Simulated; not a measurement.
**In2O3 (R-3c): O_i (4-fold void), q = +1**

How does the lattice of In2O3 (R-3c) respond to O_i (4-fold void) at charge +1, and which states lie at the filling edge? The model is a cell of 80 host atoms with 1 O put in.

Method: plane-wave PAW DFT, r2SCAN; relaxation and single points of a defect supercell at fixed charge in a uniform background.

## (1) The starting structure

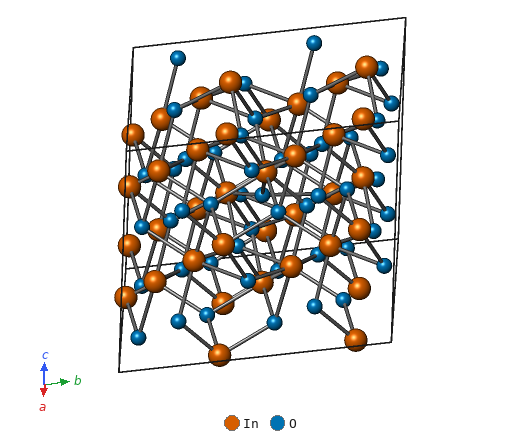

The cell as given, slightly off an axis (indium orange, oxygen blue). Some periodic images of atoms are drawn too.

The cell holds 81 atoms: 32 In and 49 O. Its edges and angles: a = 11.607 Å, b = 11.607 Å, c = 11.607 Å, α = 56.7°, β = 56.7°, γ = 56.7°. It derives from In2O3 (space group R-3c). Nearest the centre at fractional (0.233, 0.310, 0.176): O81 at 0.00 Å, O9 at 1.93 Å, O5 at 1.93 Å, O6 at 1.93 Å, In3 at 1.93 Å, In1 at 2.49 Å, In24 at 2.53 Å, In12 at 2.69 Å. The cell carries charge +1.

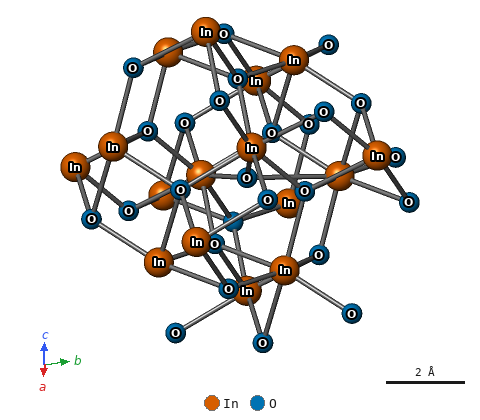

The atoms within 5 Å of the centre.

The host's dielectric constants go in as inputs: (5.22, 5.22, 4.98) for the electrons alone, (12.14, 12.14, 15.15) with the ions, computed on the host (DFPT, PBEsol, on the r2SCAN cell), and a cell off the functional's own equilibrium shifts the ionic part.

The cell's shortest repeat is 11.0 Å.

Spin is on, and the cell's moment is fixed at 1 μB.

## (2) Relaxing the atoms, r2SCAN

Each atom starts 0.05 Å or so off its site in a random direction. Forces are taken at one point at (¼, ¼, ¼). The cell holds 1 electron fewer than the neutral one, with a uniform background that keeps it neutral on the whole. The electron count is odd, so at least one spin is unpaired; this run locks the moment at 1 μB.

The input, qp1_M1.relax/input.yaml:

```yaml
crystal:
  lattice:
    - [5.50869548, 3.18044685, 9.70899349]
    - [-5.50869548, 3.18044685, 9.70899349]
    - [0.0, -6.36089361, 9.70899352]
  atoms:
    - { symbol: In, position: [0.32146711, 0.32146711, 0.32146711] }
    - { symbol: In, position: [0.42853289, 0.42853289, 0.42853289] }
    - { symbol: In, position: [0.17853289, 0.17853289, 0.17853289] }
    - { symbol: In, position: [0.07146711, 0.07146711, 0.07146711] }
    - { symbol: O, position: [0.02329444, 0.375, 0.22670556] }
    - { symbol: O, position: [0.375, 0.22670556, 0.02329444] }
    - { symbol: O, position: [0.22670556, 0.02329444, 0.375] }
    - { symbol: O, position: [0.47670556, 0.125, 0.27329444] }
    - { symbol: O, position: [0.27329444, 0.47670556, 0.125] }
    - { symbol: O, position: [0.125, 0.27329444, 0.47670556] }
    - { symbol: In, position: [0.32146711, 0.32146711, 0.82146711] }
    - { symbol: In, position: [0.42853289, 0.42853289, 0.92853289] }
    - { symbol: In, position: [0.17853289, 0.17853289, 0.67853289] }
    - { symbol: In, position: [0.07146711, 0.07146711, 0.57146711] }
    - { symbol: O, position: [0.02329444, 0.375, 0.72670556] }
    - { symbol: O, position: [0.375, 0.22670556, 0.52329444] }
    - { symbol: O, position: [0.22670556, 0.02329444, 0.875] }
    - { symbol: O, position: [0.47670556, 0.125, 0.77329444] }
    - { symbol: O, position: [0.27329444, 0.47670556, 0.625] }
    - { symbol: O, position: [0.125, 0.27329444, 0.97670556] }
    - { symbol: In, position: [0.32146711, 0.82146711, 0.32146711] }
    - { symbol: In, position: [0.42853289, 0.92853289, 0.42853289] }
    - { symbol: In, position: [0.17853289, 0.67853289, 0.17853289] }
    - { symbol: In, position: [0.07146711, 0.57146711, 0.07146711] }
    - { symbol: O, position: [0.02329444, 0.875, 0.22670556] }
    - { symbol: O, position: [0.375, 0.72670556, 0.02329444] }
    - { symbol: O, position: [0.22670556, 0.52329444, 0.375] }
    - { symbol: O, position: [0.47670556, 0.625, 0.27329444] }
    - { symbol: O, position: [0.27329444, 0.97670556, 0.125] }
    - { symbol: O, position: [0.125, 0.77329444, 0.47670556] }
    - { symbol: In, position: [0.32146711, 0.82146711, 0.82146711] }
    - { symbol: In, position: [0.42853289, 0.92853289, 0.92853289] }
    - { symbol: In, position: [0.17853289, 0.67853289, 0.67853289] }
    - { symbol: In, position: [0.07146711, 0.57146711, 0.57146711] }
    - { symbol: O, position: [0.02329444, 0.875, 0.72670556] }
    - { symbol: O, position: [0.375, 0.72670556, 0.52329444] }
    - { symbol: O, position: [0.22670556, 0.52329444, 0.875] }
    - { symbol: O, position: [0.47670556, 0.625, 0.77329444] }
    - { symbol: O, position: [0.27329444, 0.97670556, 0.625] }
    - { symbol: O, position: [0.125, 0.77329444, 0.97670556] }
    - { symbol: In, position: [0.82146711, 0.32146711, 0.32146711] }
    - { symbol: In, position: [0.92853289, 0.42853289, 0.42853289] }
    - { symbol: In, position: [0.67853289, 0.17853289, 0.17853289] }
    - { symbol: In, position: [0.57146711, 0.07146711, 0.07146711] }
    - { symbol: O, position: [0.52329444, 0.375, 0.22670556] }
    - { symbol: O, position: [0.875, 0.22670556, 0.02329444] }
    - { symbol: O, position: [0.72670556, 0.02329444, 0.375] }
    - { symbol: O, position: [0.97670556, 0.125, 0.27329444] }
    - { symbol: O, position: [0.77329444, 0.47670556, 0.125] }
    - { symbol: O, position: [0.625, 0.27329444, 0.47670556] }
    - { symbol: In, position: [0.82146711, 0.32146711, 0.82146711] }
    - { symbol: In, position: [0.92853289, 0.42853289, 0.92853289] }
    - { symbol: In, position: [0.67853289, 0.17853289, 0.67853289] }
    - { symbol: In, position: [0.57146711, 0.07146711, 0.57146711] }
    - { symbol: O, position: [0.52329444, 0.375, 0.72670556] }
    - { symbol: O, position: [0.875, 0.22670556, 0.52329444] }
    - { symbol: O, position: [0.72670556, 0.02329444, 0.875] }
    - { symbol: O, position: [0.97670556, 0.125, 0.77329444] }
    - { symbol: O, position: [0.77329444, 0.47670556, 0.625] }
    - { symbol: O, position: [0.625, 0.27329444, 0.97670556] }
    - { symbol: In, position: [0.82146711, 0.82146711, 0.32146711] }
    - { symbol: In, position: [0.92853289, 0.92853289, 0.42853289] }
    - { symbol: In, position: [0.67853289, 0.67853289, 0.17853289] }
    - { symbol: In, position: [0.57146711, 0.57146711, 0.07146711] }
    - { symbol: O, position: [0.52329444, 0.875, 0.22670556] }
    - { symbol: O, position: [0.875, 0.72670556, 0.02329444] }
    - { symbol: O, position: [0.72670556, 0.52329444, 0.375] }
    - { symbol: O, position: [0.97670556, 0.625, 0.27329444] }
    - { symbol: O, position: [0.77329444, 0.97670556, 0.125] }
    - { symbol: O, position: [0.625, 0.77329444, 0.47670556] }
    - { symbol: In, position: [0.82146711, 0.82146711, 0.82146711] }
    - { symbol: In, position: [0.92853289, 0.92853289, 0.92853289] }
    - { symbol: In, position: [0.67853289, 0.67853289, 0.67853289] }
    - { symbol: In, position: [0.57146711, 0.57146711, 0.57146711] }
    - { symbol: O, position: [0.52329444, 0.875, 0.72670556] }
    - { symbol: O, position: [0.875, 0.72670556, 0.52329444] }
    - { symbol: O, position: [0.72670556, 0.52329444, 0.875] }
    - { symbol: O, position: [0.97670556, 0.625, 0.77329444] }
    - { symbol: O, position: [0.77329444, 0.97670556, 0.625] }
    - { symbol: O, position: [0.625, 0.77329444, 0.97670556] }
    - { symbol: O, position: [0.232823, 0.310221, 0.176441] }
  host:
    repeats: [2, 2, 2]
    atoms:
      - { symbol: In, position: [0.64293421, 0.64293421, 0.64293421] }
      - { symbol: In, position: [0.85706579, 0.85706579, 0.85706579] }
      # ... 8 more atoms of the perfect host
total_charge: 1
basis:
  ecutwfc: 500
  xc_grid: 2
hamiltonian:
  xc: r2scan
  pseudopotentials: { kind: paw, paw: { folder: soft_1 } }
kpoints:
  mp_grid: { grid: [1, 1, 1], shift: [0.25, 0.25, 0.25] }
magnetization:
  spin_polarized: true
  initial_magnetization: 1
  spin_locking: { lock_magnetization: hard }
scf:
  occupations: { method: fixed }
  max_iter: 100
output:
  forces: true
  charged_corrections:
    epsilon: [5.22, 5.22, 4.98]
    static_epsilon: [12.14, 12.14, 15.15]
    defect_position: [0.232823, 0.310221, 0.176441]
relax:
  f_tol: 0.02
  max_steps: 80
  random_displacement: { amplitude: 0.05, seed: 6136 }
checkpoint:
  write: "../qp1_M1.relax.run"
  compress: false
  write_wavefunctions: true
  write_every: 100000
```

Run with:

```sh
$ dft run input.yaml --threads 10 --pin off --max-ram 37683MiB --backend cuda --events-out ev --progress --plain --runs-dir out
```

Numbers of over 12 decimals in the logs are rounded to 6 here.

Output:

```text
[... repeated set-up lines and file paths are left out, and long positions are rounded to six places ...]
Warning: This run holds its total moment fixed (magnetization.spin_locking.lock_magnetization: hard) and mixes its density by anderson or broyden (scf.mixing.algorithm, typed or taken by auto). [...]
Engine: dft, x86_64-unknown-linux-gnu
Pseudopotentials: kind: paw
Pseudopotential: In, paw, valence charge 13, recommended cutoff 500 eV (meta_gga), soft_1/In.paw
Pseudopotential: O, paw, valence charge 6, recommended cutoff 500 eV (meta_gga), soft_1/O.paw
Functional definition: r2SCAN
  parameter k0 = 0.174
  parameter k1 = 0.065
  parameter a1 = 4.9479
  exchange = r2scan_x(k0 = k0, k1 = k1, a1 = a1)
  correlation = r2scan_c
device memory: the entry about to start is reckoned to put 8.9 GiB on a device that reports 78.6 GiB free
GPU FFT provider: cuFFT
GPU libraries: cuBLAS 13.8.2, cuFFT 12.4.0, cuSOLVER 12.3.4
Crystal: 81 atoms, lattice volume = 1020.616 Å³
Basis set: ecut = 500 eV, 25859 PW (Γ), exchange–correlation on 180×180×180 points (8 copies of the dense FFT grid, shifted against one another)
Bands: 436, of which v1, the nominal top of the filled ones, is band 355 counted from 1 (354 counted from 0)
Symmetry: 1 space group operations
k-points: 1
Non-local potential: In, projectors of the file, l = 0: 2, l = 1: 2, l = 2: 2, l = 3: 1
Non-local potential: O, projectors of the file, l = 0: 2, l = 1: 2, l = 2: 1
PAW form: soft (Blöchl's): semilocal exchange-correlation on the pseudo side does not see the compensation charge
PAW frozen core: In, regenerated for the run's functional (the file was generated under x = pbe(κ = 0.804, μ = 0.219515), c = pbe(β = 0.066725))
PAW frozen core: O, regenerated for the run's functional (the file was generated under x = pbe(κ = 0.804, μ = 0.219515), c = pbe(β = 0.066725))
PAW one-centre angular grid: In, 590 points (default); XC on 160 Gauss nodes
PAW one-centre angular grid: O, 302 points (default); XC on 160 Gauss nodes
Initial density: superposition of atomic densities (chi_scale 0.1, normalization cell, long waves kept (reshape's long-wave potential 0.29 eV rms))
Starting moments: Σ|m| = 1 μB on 81 of 81 sites
Initial wavefunctions: pseudopotential atomic-orbital guess
GPU buffer pool allocated for 729000 grid points (all kernels)
GPU transforms: local potential and band sums: pruned to the plane-wave sphere, on 90×90×90
Functional: x = r2scan, c = r2scan; τ floored in thin density (d = 2e-4 eV/Å³)
SCF iter   1: F=—  HF=-207474.082210 eV  |F-HF|=—  |Δ(HF+E_count)|=         —  Δρ=4.90e-2 (↑4.26e-2 ↓4.90e-2)  dr2=1.05e2  dr2_τ=1.31e0  dr2_m=5.89e-1  M=1.000 μB ∫|m|=1.065 μB  β_m=1.20  ethr=3.10e-3  ⟨swp⟩=5.0  Hψ=2520  notcnv=0  defer=158
preconditioner: auto → Resta (q_TF=auto, 2.568 Å⁻¹)  ε∞=4.0  [insulator: Δε(μ)=0.318 eV  Ē_g=17.799 eV  n_scr=294 (ndim 8)  ℏωp=30.9 eV  f_vac=0.000  ε∞_Penn≈4.0]
spin=Collinear: Resta preconditioning applied to the charge; magnetization (m = ρ↑ − ρ↓) channel mixes plain (no charge-response kernel on spin).
SCF iter   2: F=—  HF=-207464.856836 eV  |F-HF|=—  |Δ(HF+E_count)|=    9.23e0  Δρ=3.18e-2 (↑2.95e-2 ↓3.18e-2)  dr2=2.55e1  dr2_τ=5.48e-1  dr2_m=6.64e-1  M=1.000 μB ∫|m|=1.137 μB  β_m=1.20  ethr=3.10e-3  ⟨swp⟩=5.0  Hψ=1671  notcnv=0  defer=159  κ⁻¹=1.0e0(r=1)
SCF iter   3: F=—  HF=-207463.587126 eV  |F-HF|=—  |Δ(HF+E_count)|=    1.27e0  Δρ=2.06e-2 (↑2.06e-2 ↓2.05e-2)  dr2=1.19e1  dr2_τ=9.61e-2  dr2_m=3.54e-2  M=1.000 μB ∫|m|=1.191 μB  β_m=1.20  ethr=3.10e-3  ⟨swp⟩=3.0  Hψ=1664  notcnv=0  defer=159  κ⁻¹=4.8e-2(r=2)
SCF iter   4: F=—  HF=-207462.073721 eV  |F-HF|=—  |Δ(HF+E_count)|=    1.51e0  Δρ=8.74e-3 (↑8.74e-3 ↓8.62e-3)  dr2=2.03e0  dr2_τ=3.51e-2  dr2_m=5.81e-2  M=1.000 μB ∫|m|=1.243 μB  β_m=1.20  ethr=1.68e-3  ⟨swp⟩=2.5  Hψ=1662  notcnv=0  defer=159  κ⁻¹=1.3e-2(r=3)
SCF iter   5: F=—  HF=-207462.028902 eV  |F-HF|=—  |Δ(HF+E_count)|=   4.48e-2  Δρ=3.66e-3 (↑3.63e-3 ↓3.66e-3)  dr2=3.12e-1  dr2_τ=6.66e-3  dr2_m=3.13e-3  M=1.000 μB ∫|m|=1.229 μB  β_m=1.20  ethr=2.87e-4  ⟨swp⟩=2.5  Hψ=1433  notcnv=0  defer=159  κ⁻¹=2.5e-3(r=4)
SCF iter   6: F=—  HF=-207462.080548 eV  |F-HF|=—  |Δ(HF+E_count)|=   5.16e-2  Δρ=1.93e-3 (↑1.93e-3 ↓1.92e-3)  dr2=9.55e-2  dr2_τ=1.77e-3  dr2_m=8.13e-4  M=1.000 μB ∫|m|=1.241 μB  β_m=1.20  ethr=4.40e-5  ⟨swp⟩=2.5  Hψ=1662  notcnv=0  defer=159  κ⁻¹=4.2e-4(r=5)
SCF iter   7: F=—  HF=-207462.118099 eV  |F-HF|=—  |Δ(HF+E_count)|=   3.76e-2  Δρ=8.59e-4 (↑8.59e-4 ↓8.52e-4)  dr2=2.16e-2  dr2_τ=3.19e-4  dr2_m=3.87e-4  M=1.000 μB ∫|m|=1.256 μB  β_m=1.20  ethr=1.35e-5  ⟨swp⟩=2.0  Hψ=1432  notcnv=0  defer=159  κ⁻¹=1.3e-4(r=6)
SCF iter   8: F=—  HF=-207462.129735 eV  |F-HF|=—  |Δ(HF+E_count)|=   1.16e-2  Δρ=4.58e-4 (↑4.15e-4 ↓4.58e-4)  dr2=4.72e-3  dr2_τ=7.60e-5  dr2_m=1.09e-4  M=1.000 μB ∫|m|=1.270 μB  β_m=1.20  ethr=3.05e-6  ⟨swp⟩=2.0  Hψ=1432  notcnv=0  defer=159  κ⁻¹=1.9e-5(r=7)
SCF iter   9: F=—  HF=-207462.127764 eV  |F-HF|=—  |Δ(HF+E_count)|=   1.97e-3  Δρ=2.32e-4 (↑2.32e-4 ↓2.26e-4)  dr2=1.21e-3  dr2_τ=2.28e-5  dr2_m=5.90e-5  M=1.000 μB ∫|m|=1.280 μB  β_m=1.20  ethr=6.66e-7  ⟨swp⟩=2.0  Hψ=1431  notcnv=0  defer=156  κ⁻¹=7.6e-6(r=8)
[...]
relax step  10: F+E_penalty+E_count = -207466.31683379 eV  Δ(F+E_penalty+E_count) = -9.705e-3 eV  max|allowed force component| = 7.125e-2 eV/Å  Δτ_max = 0.0303 Å  (8 SCF iters, dr2 threshold 5.24e-6 eV, accepted)
relax step  11: F+E_penalty+E_count = -207466.32139527 eV  Δ(F+E_penalty+E_count) = -4.561e-3 eV  max|allowed force component| = 2.424e-2 eV/Å  Δτ_max = 0.0237 Å  (10 SCF iters, dr2 threshold 7.65e-7 eV, accepted)
[...]
relax step  12: F+E_penalty+E_count = -207466.32171621 eV  Δ(F+E_penalty+E_count) = -3.209e-4 eV  max|allowed force component| = 5.543e-3 eV/Å  Δτ_max = 0.0066 Å  (10 SCF iters, accepted)
NSCF: frozen V_eff on 1 k-points
the band table was solved once a step of the walk had ended and its energy, with any forces and stress, was formed, with the checks that follow a solve (4147 applications of the Hamiltonian). They found nothing against the state; [...]
iter 1 solved again at ethr=1.42e-12 eV; its pass at ethr=3.10e-3 eV (dr2=1.01e-8 eV) is discarded
SCF iter   1: F=—  HF=-207466.321716 eV  |F-HF|=—  |Δ(HF+E_count)|=         —  Δρ=6.49e-7 (↑5.52e-7 ↓6.49e-7)  dr2=9.55e-9  dr2_τ=2.62e-10  dr2_m=4.46e-10  M=1.000 μB ∫|m|=1.141 μB  β_m=1.20  ethr=1.42e-12  ⟨swp⟩=2.0  Hψ=3133  notcnv=0
SCF iter   2: F=-207466.321716 eV  HF=-207466.321716 eV  |F-HF|=3.64e-9  |Δ(HF+E_count)|=   3.99e-9  Δρ=4.10e-7 (↑3.97e-7 ↓4.10e-7)  dr2=4.56e-9  dr2_τ=8.24e-11  dr2_m=4.53e-11  M=1.000 μB ∫|m|=1.141 μB  ethr=1.35e-12  ⟨swp⟩=2.0  Hψ=1589  notcnv=0
SCF 13 converged in 2 iterations: F = -207466.321716 eV  dr2 = 4.56e-9
NSCF: frozen V_eff on 1 k-points
the band table was solved once a step of the walk had ended and its energy, with any forces and stress, was formed, with the checks that follow a solve (3173 applications of the Hamiltonian). They found nothing against the state; [...]
SCF converged after 2 iterations
Stability not checked: this state was not tested for a lower state beside it, because the mixer in use, unlike msr1, does not test its closes by its own steps (another_mixer; see scf.mixing.algorithm and scf.lower_state_search)
Magnetization: 1.0000 μB (355.0000 up, 354.0000 down)
Absolute magnetization: 1.1425 μB (∫|ρ↑−ρ↓|, with the PAW one-centre terms)
Spin contamination: 0.0050 ħ² per cell (⟨S²⟩ above its minimum at these occupations)
Per-site moments (μB) at R_I (Å): [(-9.440014939240795e-5, 0.877963), (6.837421955479707e-5, 0.877030), (0.000683989, 0.871936), [... 78 left out ...]
Free energy (F): -207466.321716 eV
Harris-Foulkes:  -207466.321716 eV  (|F-HF|=3.64e-9)
Internal energy: -207466.321716 eV  (E = F + TS)
E sigma→0 (E₀):  -207466.321716 eV
Fermi energy:    8.686332 (↑ 8.584145, ↓ 8.686332) eV
--- Per-component energies (eV) ---
  E_band       = -181.530891
  E_kinetic    = 15367.257368
  E_local      = -45194.741155  (includes V_loc(G=0)·N_el)
  E_nonlocal   = 13112.487269
  E_hartree    = 17790.518486
  E_xc         = -7623.980881
  E_vxc        = -7935.845202  (∫ρ·V_xc dr)
  E_paw        = -143781.876946  (= ΣΔE_a)
  E_vpaw       = -11623.254320  (= ΣTr[D̂ρ^β])
  E_aug_tail   = 0.009884  (compensation charges beyond the density's cutoff)
  E_vtau       = 511.518248  (kinetic-family band-sum trace: ∫τ·v_τ [+ j·A + Jᵃ·Aᵃ] dr)
  E_ewald      = -57165.328212
  E_core_change = 29.332471  (= ΣΔE_core)
  E_smearing   = -0.000000  (= −TS)
  E_closure    = 0.000000  (closes the sum)
  E_deformation_potential = 17.778570  (in the stress; not in F)
  Σ components = -207466.321716   (vs F -207466.321716, Δ=0.00e0)
--- Forces (eV/Å), atoms counted from 1 ---
  atom   1  In    -0.00352784     0.00042142     0.00193511
  atom   2  In    -0.00046387     0.00061629     0.00013796
  atom   3  In     0.00334633     0.00018473     0.00076057
  [... 1 atom left out ...]
  atom   5  O      0.00105450     0.00025034     0.00016288
  atom   6  O      0.00557092    -0.00187161     0.00011130
  [... 1 atom left out ...]
  atom   8  O     -0.00196803     0.00239078    -0.00545114
  atom   9  O     -0.00471964    -0.00147718     0.00506752
  atom  10  O     -0.00054098    -0.00028082     0.00055448
  [... 1 atom left out ...]
  atom  12  In    -0.00080812    -0.00031404     0.00170693
  [... 11 atoms left out ...]
  atom  24  In    -0.00156688     0.00029172     0.00113320
  [... 56 atoms left out ...]
  atom  81  O     -0.00265994    -0.00016596     0.00277235
  max |Σ_I F_I| component: 5.44e-4 eV/Å
--- Charged-cell corrections in eV (Makov–Payne, q = +1.000 e, ε = [12.140, 12.140, 15.150]) ---
  F (periodic)     = -207466.321716  (uncorrected; the corrections below are reported, never added to it)
  E_corr1          = +0.158000  (monopole, q²α_M/2ε̄L, of the cell on which ε is isotropic)
  F Makov-Payne    = -207466.163717  (F + E_corr1; no measured alignment; for a localised charge, not one spread in a band: unchecked)
  no potential alignment in this run, which stands beside a crystal: run the host's input off dft write-host-input, and read the two finished runs by dft place-levels (neither reads a slab, a wire or a sheet, whose cell leaves a vacuum)
--- Band table (eV) ---
  k-point 0 ↑: bands = ["-16.2009", "-9.8798", "-9.6252", "-9.5715", [... 428 left out ...] "19.7773", "19.9236", "19.9967", "20.0609"]
  k-point 0 ↓: bands = ["-15.6055", "-9.8724", "-9.6169", "-9.5652", [... 428 left out ...] "19.7994", "19.9268", "20.0017", "20.0671"]
--- Relaxed structure (12 steps of the walk, 12 accepted, 0 SCFs on fresh bases) ---
  F+E_penalty+E_count = -207466.32171621 eV   max|allowed force component| = 5.543e-3 eV/Å
  atoms:
    - { symbol: In, position: [0.322099, 0.320528, 0.320886] }
    - { symbol: In, position: [0.425977, 0.431840, 0.425311] }
    - { symbol: In, position: [0.149245, 0.175490, 0.195813] }
    [... 1 atom left out ...]
    - { symbol: O, position: [0.012655, 0.378540, 0.230659] }
    - { symbol: O, position: [0.412423, 0.165449, 0.002390] }
    [... 1 atom left out ...]
    - { symbol: O, position: [0.483242, 0.121345, 0.275383] }
    - { symbol: O, position: [0.273989, 0.479591, 0.124719] }
    - { symbol: O, position: [0.124367, 0.274785, 0.474538] }
    [... 1 atom left out ...]
    - { symbol: In, position: [0.432171, 0.441157, 0.925281] }
    [... 11 atoms left out ...]
    - { symbol: In, position: [0.071017, 0.569033, 0.074066] }
    [... 56 atoms left out ...]
    - { symbol: O, position: [0.334467, 0.249587, 0.087974] }
```

Wall time 27 s (1 × NVIDIA H100 80GB HBM3 with 10 threads of AMD EPYC 7R13 (Zen 3), shared host); peak memory 3 GiB; 61 s of CPU time.

(Continued in part 2 of 2.)

[Logs are printed without paths, hosts, clocks, repeated set-up lines and the standing remarks that a program may print on its own settings, such as how far it seeks lower states.]

[Hosts, paths, dates, database ids (printed as entryN), source tags and the programs' standing remarks are cut or masked in the printed files.]

[A defect's name tells the site on which it was built; relaxed atoms can leave that site.]

[For some hosts the program warned that the k-mesh of the response run may be too coarse for force constants and the static dielectric constant; such warnings are not shown here.]
